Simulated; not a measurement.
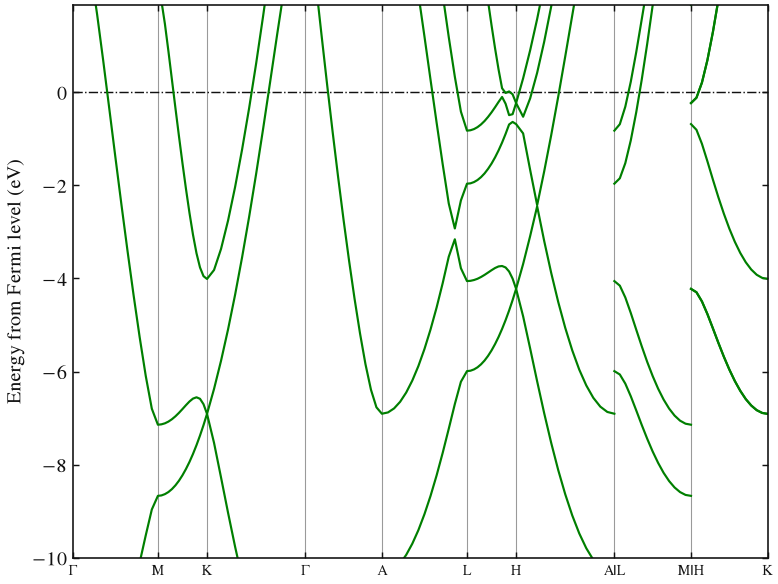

Band structure. Energies are counted from the Fermi level.

Which Bravais lattice do the labels of the path belong to?

Answer. A hexagonal (primitive) lattice: the path Γ–M–K–Γ–A–L–H–A|L–M|H–K runs through the special points of its Brillouin zone.

System: AlH₂, space group P6/mmm, 3 atoms in the cell.

Space group P6/mmm (No. 191). a = 2.958 Å, b = 2.958 Å, c = 2.843 Å, α = 90.00°, β = 90.00°, γ = 120.00°
```
atom  site  symmetry       x       y       z
  Al    1a     6/mmm  0.0000  0.0000  0.0000
   H    2d      -6m2  0.6667  0.3333  0.5000
```

Computed with an electronic-structure code: DFT PBE, scalar-relativistic, plane waves, PAW, no spin polarisation, 18×18×14 k mesh, 420 eV cutoff, Gaussian smearing of 0.1 eV.

Metal, semiconductor or insulator?

Answer. A metal: 4 bands cross the Fermi level along this path.

On which lines of the path do bands cross the Fermi level?

Answer. Bands cross the Fermi level on every line of the path.

The structure is an invented one, so it need not be a known or stable phase.

The PBE single point behind this (3 atoms in its input) needed 15 s of wall time on one thread of Intel Xeon 6975P-C (Granite Rapids), with a peak memory of 0.38 GiB. The host was shared with other jobs. The program was a development build.
